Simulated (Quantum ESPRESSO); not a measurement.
**Fixed-spin-moment curve of TiCo3**

How stiff is the total moment of TiCo3, and does E(M) have further minima?

Method: PBE; plane waves with GBRV 1.5 PBE potentials, no spin-orbit coupling, in Quantum ESPRESSO 7.5.

## Step 1: Starting point

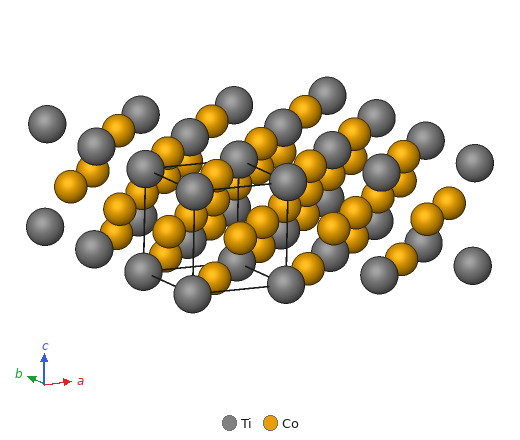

The cell as given, slightly off an axis (titanium grey, cobalt orange). 3×3×1 cells are drawn. Some periodic images of atoms are drawn too.

The cell comes from the Crystallography Open Database.

## Step 2: The free run

pw.in reads:

```
&CONTROL
  calculation = 'scf'
  prefix = 'pwscf'
  outdir = './tmp'
  pseudo_dir = './pseudo'
  disk_io = 'nowf'
  tprnfor = .true.
  tstress = .true.
/
&SYSTEM
  ibrav = 0
  celldm(1) = 8
  nat = 4
  ntyp = 2
  ecutwfc = 40
  ecutrho = 280
  nbnd = 44
  occupations = 'smearing'
  smearing = 'fd'
  degauss = 0.00734986
  nspin = 2
  starting_magnetization(1) = 0
  starting_magnetization(2) = 0.1176
/
&ELECTRONS
  conv_thr = 8d-09
  electron_maxstep = 150
  mixing_beta = 0.3
/
ATOMIC_SPECIES
Ti     47.8670 ti_pbe_v1.4.uspp.F.UPF
Co     58.9332 co_pbe_v1.2.uspp.F.UPF
CELL_PARAMETERS alat
   0.8435264988798    0.0000000000000    0.0000000000000
   0.0000000000000    0.8435264988798    0.0000000000000
   0.0000000000000    0.0000000000000    0.8435264988798
ATOMIC_POSITIONS crystal
Ti      0.0000000000    0.0000000000    0.0000000000
Co      0.0000000000    0.5000000000    0.5000000000
Co      0.5000000000    0.0000000000    0.5000000000
Co      0.5000000000    0.5000000000    0.0000000000
K_POINTS automatic
8 8 8 0 0 0
```

Started as:

```console
> OMP_NUM_THREADS=1 mpirun -n 2 pw.x -nk 2 -in pw.in > pw.out
```

The log of the run:

```text
Program PWSCF v.7.5 starts

     Message from routine setup:
     using ibrav=0 with symmetry is DISCOURAGED, use correct ibrav instead

     K-points division:     npool     =       2
     Subspace diagonalization in iterative solution of the eigenvalue problem:

     G-vector sticks info
     --------------------
     sticks:   dense  smooth     PW     G-vecs:    dense   smooth      PW
     Sum        1005     577    185                24207    10443    1863

     Using Slab Decomposition

     bravais-lattice index     =            0
     lattice parameter (alat)  =       8.0000  a.u.
     unit-cell volume          =     307.3025 (a.u.)^3
     number of atoms/cell      =            4
     number of atomic types    =            2
     number of electrons       =        63.00
     number of Kohn-Sham states=           44
     kinetic-energy cutoff     =      40.0000  Ry
     charge density cutoff     =     280.0000  Ry
     scf convergence threshold =      8.0E-09
     mixing beta               =       0.3000
     number of iterations used =            8  plain     mixing
     Exchange-correlation= SLA  PW   PBE  PBE
                           (   1   4   3   4   0   0   0)

     celldm(1)=   8.000000  celldm(2)=   0.000000  celldm(3)=   0.000000
     celldm(4)=   0.000000  celldm(5)=   0.000000  celldm(6)=   0.000000

     crystal axes: (cart. coord. in units of alat)
               a(1) = (   0.843526   0.000000   0.000000 )
               a(2) = (   0.000000   0.843526   0.000000 )
               a(3) = (   0.000000   0.000000   0.843526 )

     reciprocal axes: (cart. coord. in units 2 pi/alat)
               b(1) = (  1.185499  0.000000  0.000000 )
               b(2) = (  0.000000  1.185499  0.000000 )
               b(3) = (  0.000000  0.000000  1.185499 )

     PseudoPot. # 1 for Ti read from file:
     ti_pbe_v1.4.uspp.F.UPF
     Pseudo is Ultrasoft + core correction, Zval = 12.0
     Generated by new atomic code, or converted to UPF format
     Using radial grid of  851 points,  6 beta functions with:
                l(1) =   0
                l(2) =   0
                l(3) =   1
                l(4) =   1
                l(5) =   2
                l(6) =   2
     Q(r) pseudized with  6 coefficients,  rinner =    1.000   1.000   1.000
                                                       1.000   1.000

     PseudoPot. # 2 for Co read from file:
     co_pbe_v1.2.uspp.F.UPF
     Pseudo is Ultrasoft + core correction, Zval = 17.0
     Generated by new atomic code, or converted to UPF format
     Using radial grid of  863 points,  6 beta functions with:
                l(1) =   0
                l(2) =   0
                l(3) =   1
                l(4) =   1
                l(5) =   2
                l(6) =   2
     Q(r) pseudized with  8 coefficients,  rinner =    1.200   1.200   1.200
                                                       1.200   1.200

     atomic species   valence    mass     pseudopotential
     Ti               12.00    47.86700     Ti( 1.00)
     Co               17.00    58.93320     Co( 1.00)

     Starting magnetic structure
     atomic species   magnetization
     Ti              0.000
     Co              0.118

     48 Sym. Ops., with inversion, found

   Cartesian axes

     site n.     atom                  positions (alat units)
         1        Ti     tau(   1) = (   0.0000000   0.0000000   0.0000000  )
         2        Co     tau(   2) = (   0.0000000   0.4217632   0.4217632  )
         3        Co     tau(   3) = (   0.4217632   0.0000000   0.4217632  )
         4        Co     tau(   4) = (   0.4217632   0.4217632   0.0000000  )

     number of k points=    35  Fermi-Dirac smearing, width (Ry)=  0.0073
                       cart. coord. in units 2pi/alat
        k(    1) = (   0.0000000   0.0000000   0.0000000), wk =   0.0019531
        k(    2) = (   0.0000000   0.0000000   0.1481874), wk =   0.0117188
        k(    3) = (   0.0000000   0.0000000   0.2963748), wk =   0.0117188
        k(    4) = (   0.0000000   0.0000000   0.4445622), wk =   0.0117188
        k(    5) = (   0.0000000   0.0000000  -0.5927496), wk =   0.0058594
        [... 30 further k-points ...]

     Dense  grid:    24207 G-vectors     FFT dimensions: (  36,  36,  36)

     Smooth grid:    10443 G-vectors     FFT dimensions: (  27,  27,  27)

     Check: negative core charge=   -0.000046
     Generating pointlists ...
     new r_m :   0.2460 (alat units)  1.9683 (a.u.) for type    1
     new r_m :   0.2460 (alat units)  1.9683 (a.u.) for type    2

     Initial potential from superposition of free atoms

     starting charge      58.9999, renormalised to      63.0000

     negative rho (up, down):  7.968E-04 7.986E-04
     Starting wfcs are   49 randomized atomic wfcs

     Self-consistent Calculation

     iteration #  1     ecut=    40.00 Ry     beta= 0.30
     Davidson diagonalization with overlap
     ethr =  1.00E-02,  avg # of iterations =  3.0

     negative rho (up, down):  1.522E-04 1.266E-04

     total energy              =    -989.31307137 Ry
     estimated scf accuracy    <      74.99522207 Ry

     total magnetization       =     1.22 Bohr mag/cell
     absolute magnetization    =     1.52 Bohr mag/cell

     iteration #  2     ecut=    40.00 Ry     beta= 0.30
     Davidson diagonalization with overlap
     ethr =  1.00E-02,  avg # of iterations =  3.1

     negative rho (up, down):  2.717E-04 2.489E-04

     total energy              =   -1013.61372915 Ry
     estimated scf accuracy    <      46.65897524 Ry

     total magnetization       =     0.42 Bohr mag/cell
     absolute magnetization    =     0.47 Bohr mag/cell

     iteration #  3     ecut=    40.00 Ry     beta= 0.30
     Davidson diagonalization with overlap
     ethr =  1.00E-02,  avg # of iterations =  2.0

     negative rho (up, down):  2.890E-04 2.667E-04

     total energy              =   -1016.41353044 Ry
     estimated scf accuracy    <       6.97705195 Ry

     total magnetization       =     1.85 Bohr mag/cell
     absolute magnetization    =     2.17 Bohr mag/cell

     [... further iterations left out ...]

     iteration # 27     ecut=    40.00 Ry     beta= 0.30
     Davidson diagonalization with overlap
     ethr =  1.07E-10,  avg # of iterations =  2.0

     negative rho (up, down):  7.359E-04 5.294E-04

     total energy              =   -1014.79065039 Ry
     estimated scf accuracy    <       0.00000008 Ry

     total magnetization       =     2.54 Bohr mag/cell
     absolute magnetization    =     3.83 Bohr mag/cell

     iteration # 28     ecut=    40.00 Ry     beta= 0.30
     Davidson diagonalization with overlap
     ethr =  1.07E-10,  avg # of iterations =  2.0

     negative rho (up, down):  7.357E-04 5.295E-04

     total energy              =   -1014.79065046 Ry
     estimated scf accuracy    <          8.9E-09 Ry

     total magnetization       =     2.54 Bohr mag/cell
     absolute magnetization    =     3.83 Bohr mag/cell

     iteration # 29     ecut=    40.00 Ry     beta= 0.30
     Davidson diagonalization with overlap
     ethr =  1.41E-11,  avg # of iterations =  3.0

     negative rho (up, down):  7.360E-04 5.293E-04

     total energy              =   -1014.79065050 Ry
     estimated scf accuracy    <       0.00000001 Ry

     total magnetization       =     2.54 Bohr mag/cell
     absolute magnetization    =     3.83 Bohr mag/cell

     iteration # 30     ecut=    40.00 Ry     beta= 0.30
     Davidson diagonalization with overlap
     ethr =  1.41E-11,  avg # of iterations =  2.3

     negative rho (up, down):  7.359E-04 5.293E-04

     Magnetic moment per site  (integrated on atomic sphere of radius R)
     atom   1 (R=0.246)  charge= 10.0065  magn= -0.3786
     atom   2 (R=0.246)  charge= 15.7703  magn=  1.0557
     atom   3 (R=0.246)  charge= 15.7703  magn=  1.0557
     atom   4 (R=0.246)  charge= 15.7703  magn=  1.0557

     End of self-consistent calculation

     [... lines left out ...]
     the Fermi energy is    18.3023 ev

!    total energy              =   -1014.79065054 Ry
     estimated scf accuracy    <          1.6E-09 Ry
     smearing contrib. (-TS)   =      -0.01134823 Ry
     internal energy E=F+TS    =   -1014.77930231 Ry

     The total energy is F=E-TS. E is the sum of the following terms:
     one-electron contribution =    -514.99434077 Ry
     hartree contribution      =     296.80874621 Ry
     xc contribution           =    -116.17548019 Ry
     ewald contribution        =    -680.41822755 Ry

     total magnetization       =     2.54 Bohr mag/cell
     absolute magnetization    =     3.83 Bohr mag/cell

     convergence has been achieved in  30 iterations

     negative rho (up, down):  7.359E-04 5.293E-04

     Forces acting on atoms (cartesian axes, Ry/au):

     atom    1 type  1   force =     0.00000000    0.00000000    0.00000000
     atom    2 type  2   force =     0.00000000    0.00000000    0.00000000
     atom    3 type  2   force =     0.00000000    0.00000000    0.00000000
     atom    4 type  2   force =     0.00000000    0.00000000    0.00000000

     Total force =     0.000000     Total SCF correction =     0.000000

     Computing stress (Cartesian axis) and pressure

     negative rho (up, down):  7.359E-04 5.293E-04
          total   stress  (Ry/bohr**3)                   (kbar)     P=       56.03
   0.00038087   0.00000000   0.00000000           56.03        0.00        0.00
   0.00000000   0.00038087   0.00000000            0.00       56.03        0.00
   0.00000000   0.00000000   0.00038087            0.00        0.00       56.03

=------------------------------------------------------------------------------=
   JOB DONE.
=------------------------------------------------------------------------------=
```

Run time: 86 s. Hardware: 2 MPI ranks of Arm Neoverse V2, shared host; peak memory 0.26 GiB.

Spin moment in the atom's sphere by atom:

```csv
atom,spin moment in the atom's sphere (μB)
Ti1,-0.38
Co2,1.06
Co3,1.06
Co4,1.06
```

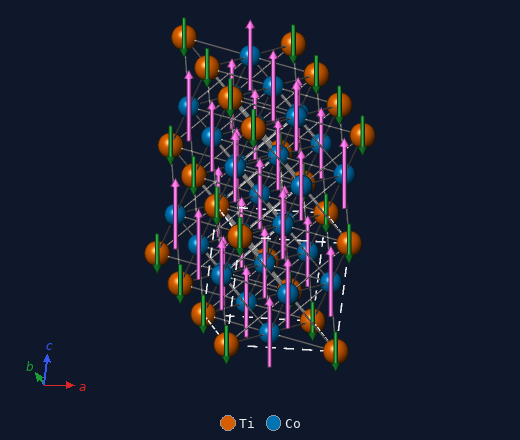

Spin moment in the atom's sphere as arrows, the longest 1.06 μB. Up and down stand for the sign. Arrows give size and sign along the axis of quantisation, drawn up and down the page. Each arrow also spans its atom, so small moments look longer than they are. The two directions have two colours. 1×3×2 cells are drawn. Some periodic images of atoms are drawn too.

Read from the output:

* smearing term TS: 0.1544 eV
* pressure: 5.603 GPa
* magnetization: 2.541 μB
* absolute magnetization: 3.828 μB
* final state: ferrimagnetic

## Step 3: Moment fixed at 0 μB

The two spin channels are filled to separate Fermi energies, so that the total moment meets the target. Half of the up one less the down one is the slope dE/dM.

pw.in: that of step 2 with these lines changed.

```diff
@@ -16,3 +16,3 @@
   ecutrho = 280
-  nbnd = 44
+  nbnd = 43
   occupations = 'smearing'
@@ -22,3 +22,4 @@
   starting_magnetization(1) = 0
-  starting_magnetization(2) = 0.1176
+  starting_magnetization(2) = 0.0059
+  tot_magnetization = 0
 /
```

The log of the run:

```text
     [... lines left out ...]
Program PWSCF v.7.5 starts
     [... lines left out ...]
     number of atoms/cell      =            4
     [... lines left out ...]
     number of electrons       =        63.00 (up:  31.50, down:  31.50)
     number of Kohn-Sham states=           43
     kinetic-energy cutoff     =      40.0000  Ry
     charge density cutoff     =     280.0000  Ry
     scf convergence threshold =      8.0E-09
     [... lines left out ...]
     48 Sym. Ops., with inversion, found
     [... lines left out ...]
     number of k points=    35  Fermi-Dirac smearing, width (Ry)=  0.0073
     [... lines left out ...]
     iteration # 22     ecut=    40.00 Ry     beta= 0.30
     [... lines left out ...]
     Magnetic moment per site  (integrated on atomic sphere of radius R)
     atom   1 (R=0.246)  charge=  9.9964  magn=  0.0000
     atom   2 (R=0.246)  charge= 15.7758  magn=  0.0000
     atom   3 (R=0.246)  charge= 15.7758  magn=  0.0000
     atom   4 (R=0.246)  charge= 15.7758  magn=  0.0000
     [... lines left out ...]
     the spin up/dw Fermi energies are    18.1451   18.1451 ev
!    total energy              =   -1014.78768502 Ry
     estimated scf accuracy    <          1.2E-09 Ry
     smearing contrib. (-TS)   =      -0.01290295 Ry
     [... lines left out ...]
     total magnetization       =    -0.00 Bohr mag/cell
     absolute magnetization    =     0.00 Bohr mag/cell
     convergence has been achieved in  22 iterations
     [... lines left out ...]
     Total force =     0.000000     Total SCF correction =     0.000000
     [... lines left out ...]
          total   stress  (Ry/bohr**3)                   (kbar)     P=        8.28
     [... lines left out ...]
```

It took 64 s on 2 MPI ranks; peak memory 0.26 GiB; 2.1 min of CPU time.

This step gave:

| Property | Result |
| --- | --- |
| magnetization | 0 μB |
| absolute magnetization | 0 μB |
| half the difference of the two Fermi energies | 0 meV |
| largest moment | 0 μB |

## Step 4: Moment fixed at 0.434 μB

pw.in: that of step 3 with these lines changed.

```diff
@@ -16,3 +16,3 @@
   ecutrho = 280
-  nbnd = 43
+  nbnd = 44
   occupations = 'smearing'
@@ -22,4 +22,4 @@
   starting_magnetization(1) = 0
-  starting_magnetization(2) = 0.0059
-  tot_magnetization = 0
+  starting_magnetization(2) = 0.0085
+  tot_magnetization = 0.434
 /
```

The log of the run:

```text
     [... lines left out ...]
Program PWSCF v.7.5 starts
     [... lines left out ...]
     number of atoms/cell      =            4
     [... lines left out ...]
     number of electrons       =        63.00 (up:  31.72, down:  31.28)
     number of Kohn-Sham states=           44
     kinetic-energy cutoff     =      40.0000  Ry
     charge density cutoff     =     280.0000  Ry
     scf convergence threshold =      8.0E-09
     [... lines left out ...]
     48 Sym. Ops., with inversion, found
     [... lines left out ...]
     number of k points=    35  Fermi-Dirac smearing, width (Ry)=  0.0073
     [... lines left out ...]
     iteration # 20     ecut=    40.00 Ry     beta= 0.30
     [... lines left out ...]
     Magnetic moment per site  (integrated on atomic sphere of radius R)
     atom   1 (R=0.246)  charge=  9.9967  magn= -0.0677
     atom   2 (R=0.246)  charge= 15.7755  magn=  0.1813
     atom   3 (R=0.246)  charge= 15.7755  magn=  0.1813
     atom   4 (R=0.246)  charge= 15.7755  magn=  0.1813
     [... lines left out ...]
     the spin up/dw Fermi energies are    18.1458   18.1591 ev
!    total energy              =   -1014.78780101 Ry
     estimated scf accuracy    <          2.8E-09 Ry
     smearing contrib. (-TS)   =      -0.01287054 Ry
     [... lines left out ...]
     total magnetization       =     0.43 Bohr mag/cell
     absolute magnetization    =     0.66 Bohr mag/cell
     convergence has been achieved in  20 iterations
     [... lines left out ...]
     Total force =     0.000000     Total SCF correction =     0.000000
     [... lines left out ...]
          total   stress  (Ry/bohr**3)                   (kbar)     P=        9.52
     [... lines left out ...]
```

Run time: 58 s. Hardware: 2 MPI ranks; peak memory 0.26 GiB; 1.9 min of CPU time.

Spin moment in the atom's sphere by atom:

```csv
atom,spin moment in the atom's sphere (μB)
Ti1,-0.068
Co2,0.181
Co3,0.181
Co4,0.181
```

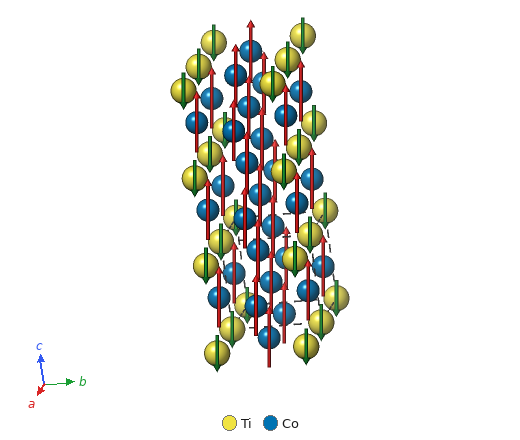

Spin moment in the atom's sphere as arrows, the longest 0.181 μB. Up and down stand for the sign. Arrows give size and sign along the axis of quantisation, drawn up and down the page. Each arrow also spans its atom, so small moments look longer than they are. The two directions have two colours. 2×1×3 cells are drawn. Some periodic images of atoms are drawn too.

Read from the output:

* magnetization: 0.434 μB
* absolute magnetization: 0.66 μB
* half the difference of the two Fermi energies: -6.6 meV

## Step 5: Moment fixed at 0.868 μB

pw.in: that of step 4 with these lines changed.

```diff
@@ -22,4 +22,4 @@
   starting_magnetization(1) = 0
-  starting_magnetization(2) = 0.0085
-  tot_magnetization = 0.434
+  starting_magnetization(2) = 0.017
+  tot_magnetization = 0.868
 /
```

The log of the run:

```text
     [... lines left out ...]
Program PWSCF v.7.5 starts
     [... lines left out ...]
     number of atoms/cell      =            4
     [... lines left out ...]
     number of electrons       =        63.00 (up:  31.93, down:  31.07)
     number of Kohn-Sham states=           44
     kinetic-energy cutoff     =      40.0000  Ry
     charge density cutoff     =     280.0000  Ry
     scf convergence threshold =      8.0E-09
     [... lines left out ...]
     48 Sym. Ops., with inversion, found
     [... lines left out ...]
     number of k points=    35  Fermi-Dirac smearing, width (Ry)=  0.0073
     [... lines left out ...]
     iteration # 19     ecut=    40.00 Ry     beta= 0.30
     [... lines left out ...]
     Magnetic moment per site  (integrated on atomic sphere of radius R)
     atom   1 (R=0.246)  charge=  9.9976  magn= -0.1348
     atom   2 (R=0.246)  charge= 15.7749  magn=  0.3626
     atom   3 (R=0.246)  charge= 15.7749  magn=  0.3626
     atom   4 (R=0.246)  charge= 15.7749  magn=  0.3626
     [... lines left out ...]
     the spin up/dw Fermi energies are    18.1611   18.1811 ev
!    total energy              =   -1014.78806999 Ry
     estimated scf accuracy    <          8.8E-10 Ry
     smearing contrib. (-TS)   =      -0.01303375 Ry
     [... lines left out ...]
     total magnetization       =     0.87 Bohr mag/cell
     absolute magnetization    =     1.32 Bohr mag/cell
     convergence has been achieved in  19 iterations
     [... lines left out ...]
     Total force =     0.000000     Total SCF correction =     0.000000
     [... lines left out ...]
          total   stress  (Ry/bohr**3)                   (kbar)     P=       14.06
     [... lines left out ...]
```

Elapsed: 57 s, on 2 MPI ranks; peak memory 0.26 GiB; 1.9 min of CPU time.

This step gave:

| Item | Value |
| --- | --- |
| magnetization | 0.868 μB |
| absolute magnetization | 1.321 μB |
| half the difference of the two Fermi energies | -10 meV |
| largest moment | 0.3626 μB |

## Step 6: The curve

The runs not shown differ in the target, the start and the number of states alone. The point at 2.54 μB is the free run, entered with slope zero.

Table of energy over the lowest by total spin moment:

```csv
total spin moment (μB a cell),energy over the lowest (meV a cell)
0.00,40.3
0.43,38.8
0.87,35.1
1.30,29.6
1.74,20.3
2.17,7.39
2.54,0
2.60,0.424
3.04,85.2
3.47,316
3.91,571
4.34,840
```

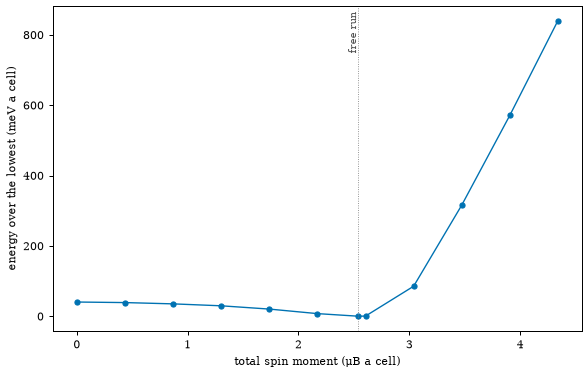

Energy over the lowest, plotted against total spin moment.

dE/dM against total spin moment:

```csv
total spin moment (μB a cell),dE/dM (meV/μB)
0.00,-0.00127
0.43,-6.65
0.87,-10.00
1.30,-16.3
1.74,-26.6
2.17,-30.0
2.54,0
2.60,14.0
3.04,477
3.47,567
3.91,606
4.34,633
```

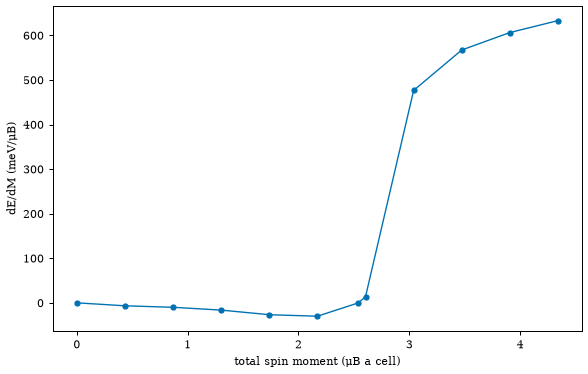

dE/dM, plotted against total spin moment.

Table of largest site moment by total spin moment:

```csv
total spin moment (μB a cell),largest site moment (μB)
0.00,0
0.43,0.181
0.87,0.363
1.30,0.546
1.74,0.730
2.17,0.911
2.54,1.06
2.60,1.08
3.04,1.19
3.47,1.29
3.91,1.39
4.34,1.49
```

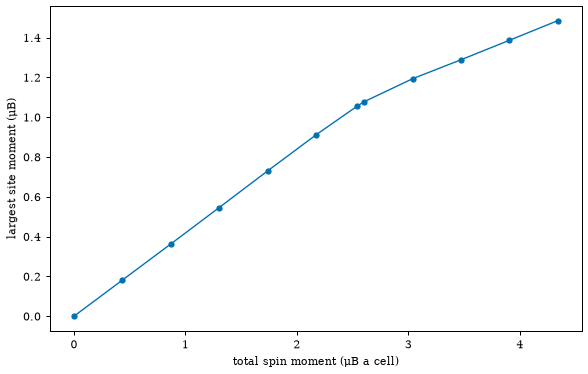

Largest site moment, plotted against total spin moment.

## Step 7: Results

| Item | Value |
| --- | --- |
| moment of the free run | 2.54 μB a cell |
| energy at zero total moment | 40.3 meV a cell over the lowest |
| ΔE/ΔM² from the lowest point to 3.04 and to 2.17 μB | 344 and 54 meV/μB² |

At zero total moment the site moments vanish, so the 40 meV a cell is the energy of forming them. The points show one minimum alone. All runs start parallel; opposed orders may lie lower. Energies are free energies at an electronic temperature of 1160 K, which lowers moments and differences where the moments are itinerant.

[Logs and program files are shortened in this print: banners, set-up blocks, solver, clock and traceback lines can be left out without a mark of their own.]

[Logs are printed without paths, hosts, clocks, repeated set-up lines and the standing remarks that a program may print on its own settings, such as how far it seeks lower states.]

[Hosts, paths, dates, database ids (printed as entryN), source tags and the programs' standing remarks are cut or masked in the printed files.]

[Where a cell is said to come from a database of computed structures, the database is the Materials Project.]
